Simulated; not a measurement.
## A point defect in SnO2: an electron-density study

Supercell: a = 9.11 Å, b = 9.11 Å, c = 9.11 Å, α = 117.38°, β = 101.73°, γ = 109.68°.

Method: DFT PBE, scalar-relativistic, plane waves, PAW.

Core electrons are frozen (PAW), so the maps are meaningful between the atoms, not at the nuclei.

### 1. The defect

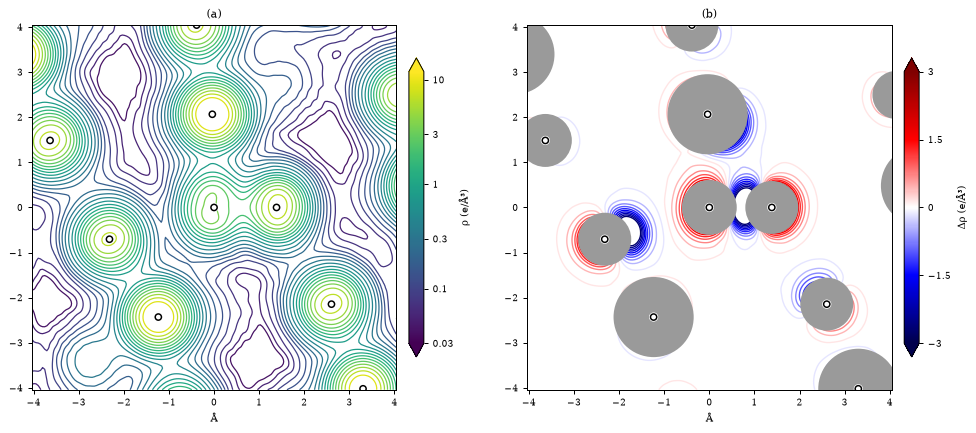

A point defect in SnO2, in a 48-site supercell (relaxed): (a) valence pseudo-density and (b) its difference from the perfect crystal, on a plane through the defect site (centre) and two of its neighbours; periodic copies of the defect may show near the edges. Circles mark nuclei; grey discs cover the cores in (b).

Host space group Pbcn; k mesh 2×2×2, Gaussian smearing of 0.05 eV; spin-polarised. The host cell comes from a database of computed structures, not from a measurement. Periodic copies of the defect are only 9.1 Å apart, so its states may overlap. The defect started at one place with small seeded moments; other sites and spin states weren't tried.

Question: Which defect is it: interstitial N, interstitial H or an oxygen vacancy?

Answer: Interstitial N: the cell holds an extra atom off the host sites. Counted by group (filled d shells left out), the cell holds 5 valence electrons more than the perfect one.

### 2. Spin

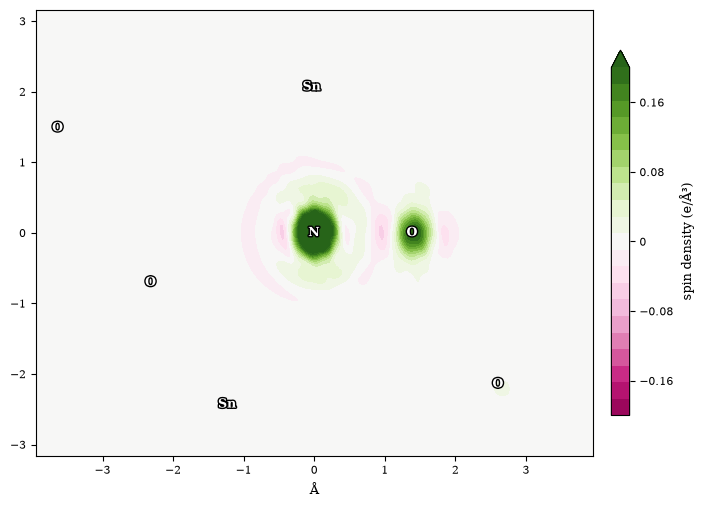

Interstitial N in SnO2 (48-site supercell, relaxed). Spin density (up less down): a map on a plane through the defect site (centre) and two of its neighbours; periodic copies of the defect may show near the edges.

Question: How large is the moment, and where does it sit?

Answer: The supercell carries 1.0 μB.
- The unpaired spin is localised: over 95 % of it stands above the even share that like atoms far from the site hold, and about 90 % lies on the two atoms within 1.7 Å of the site, out of 49. The largest shares are on the N atom at the site (75 %) and one O atom 1.4 Å from the site (15 %).
- Shares are sums over atomic cells sized by the Bader volumes, so neighbours' cells catch the tails of the central atom's orbitals, and their own moments can be near zero or opposite.

### 3. States near the Fermi level

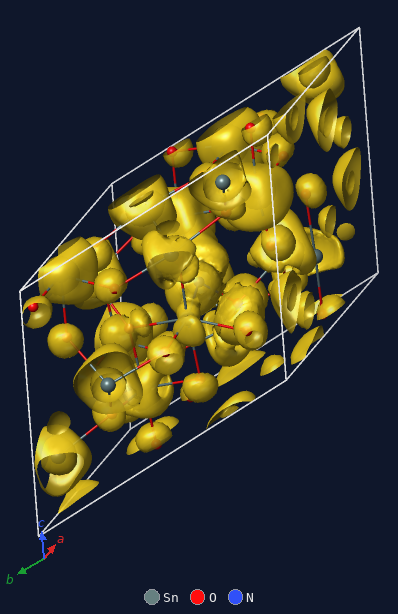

Interstitial N in SnO2 (48-site supercell, relaxed). Density of the Kohn–Sham states between +0.06 and +0.67 eV from the Fermi level (set midway between the highest filled and lowest empty level), scaled to one electron: yellow surface at 0.003 1/Å³, in the supercell (defect at the centre) seen at an oblique angle.

Question: Is this a localised defect state, and where does it sit?

Answer: The state is partly localised: about 30 % of it stands above the even share that like atoms far from the site hold, and about 20 % lies on the two atoms within 1.7 Å of the site, out of 49. Shares are sums over atomic cells sized by the Bader volumes. Projected on a minimal set of atomic orbitals, a measure other than the cells, its character is Sn 5s (45 %), O 2p (20 %) and O 2s (20 %). The window holds 0.2 one-electron states a cell. The perfect supercell's gap on this k mesh is 1.4 eV (semilocal functionals narrow gaps, and a coarse mesh can miss the band edges).

### 4. Another window

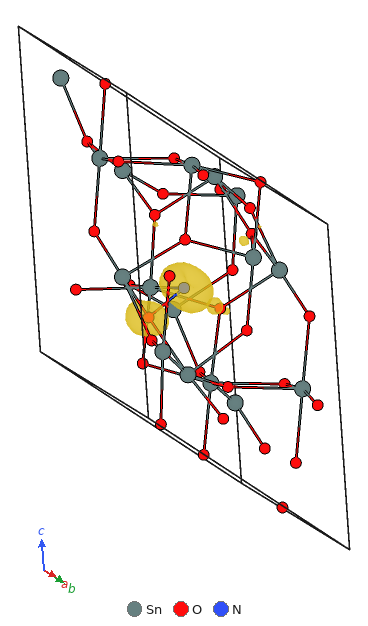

Interstitial N in SnO2 (48-site supercell, relaxed). Density of the Kohn–Sham states between −0.68 and −0.07 eV from the Fermi level (set midway between the highest filled and lowest empty level), scaled to one electron: yellow surface at 0.08 1/Å³, in the supercell (defect at the centre) seen slightly off an axis.

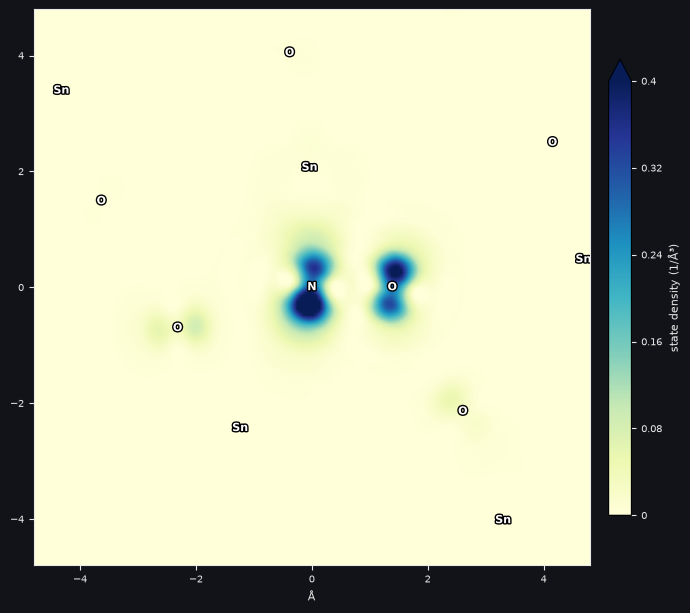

The same field as a map on a plane through the defect site (centre) and two of its neighbours; periodic copies of the defect may show near the edges.

Question: Is this a localised defect state, and where does it sit?

Answer: The summed density of these states is localised: about 85 % of it stands above the even share that like atoms far from the site hold, and about 65 % lies on the two atoms within 1.7 Å of the site, out of 49. The largest shares are on the N atom at the site (45 %), one O atom 1.4 Å from the site (20 %) and one O atom 2.7 Å from the site (under 10 %).
- Shares are sums over atomic cells sized by the Bader volumes.
- Projected on a minimal set of atomic orbitals, a measure other than the cells, its character is N 2p (45 %) and O 2p (45 %).
- The window holds 3 spin-orbitals, filled.
- The perfect supercell's gap on this k mesh is 1.4 eV (semilocal functionals narrow gaps, and a coarse mesh can miss the band edges).

### 5. Changing the charge

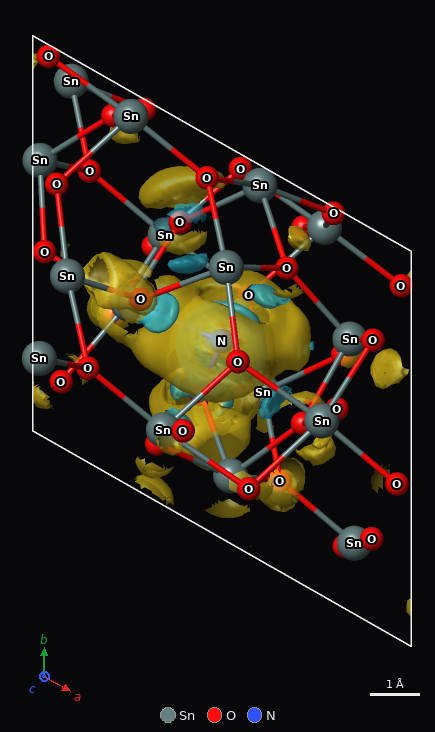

Interstitial N in SnO2 (48-site supercell, charge −1 at the neutral defect's positions). Change of density from the neutral defect, for each electron added, positive where density is gained: yellow surfaces at +0.005 and cyan ones at −0.005 1/Å³, in the supercell (defect at the centre) seen along the c axis (the regions close to the nuclei are left out). Cores are masked to 0.9 Å (Sn), 0.6 Å (O) and 0.6 Å (N).

Host space group Pbcn; k mesh 2×2×2, Gaussian smearing of 0.05 eV; spin-polarised; the charge is compensated by a uniform background, with no correction for the cell's size. The N atom has relaxed 1.1 Å away from where it was put; distances are from its end position. The host cell comes from a database of computed structures, not from a measurement. Periodic copies of the defect are only 9.1 Å apart, so its states may overlap. The defect started at one place with small seeded moments; other sites and spin states weren't tried.

Question: Where does the charge come from or go?

Answer: The map is the change of the whole density, so it holds the host's screening as well as the carrier: about 20 % of it stands above the even share that like atoms far from the site hold, and about 20 % lies on the two atoms within 1.7 Å of the site, out of 49. The largest shares are on the N atom at the site (15 %).
Shares are sums over atomic cells sized by the Bader volumes.
The moment goes from 1.0 to 0.5 μB; a value that isn't whole means levels partly filled under the smearing.
The charged cell has no gap at its Fermi level and the moment changes by less than the charge: the charge is exchanged largely with partly filled bands or levels, so in this small cell it isn't a clean charge state of the defect, whatever the isolated defect does.

Run times: 3 min (neutral defect), 10 s (perfect supercell), 2.8 min (state densities) and 3.2 min (charged defect), on 4 threads of AMD EPYC 7R43 64-Core Processor (Zen 3), on a shared host.
